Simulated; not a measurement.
# The crystal structure of NaF

Villiaumite (NaF) in the cubic space group Fm3̄m, with a = 4.628 Å. This is the relaxed structure, by PBEsol.

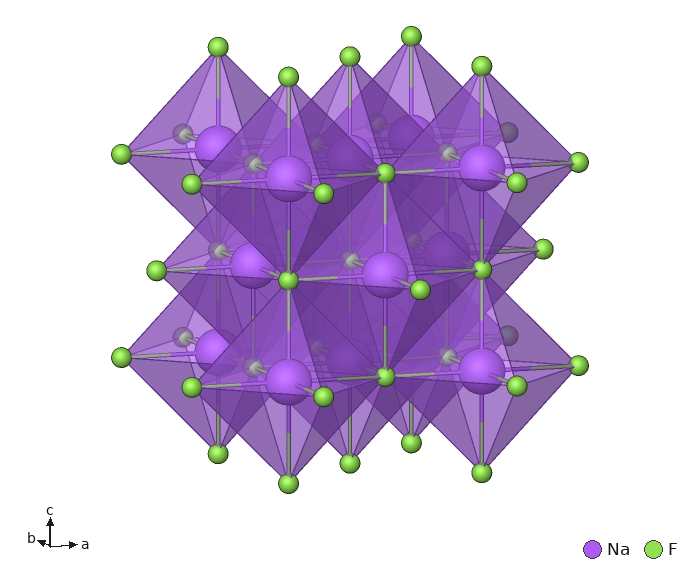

The Na atoms sit inside the shaded polyhedra. Thin lines mark the conventional cell. Atoms beyond the cell are drawn where they complete the neighbours of those inside.

Around each Na lie six F, at the corners of a regular octahedron, 2.31 Å away. The NaF₆ octahedra share edges and corners with one another. Each F is bound to six Na. The bonds link all atoms into one three-dimensional net.

The conventional cell holds 4 formula units in 99.1 Å³, which makes a density of 2.81 g/cm³.

Run time: 0.9 s on 4 threads of Arm Neoverse V2, shared host (cell relaxation, PBEsol, NaF, 2 atoms, k-mesh 8×8×8, cutoff 420 eV).
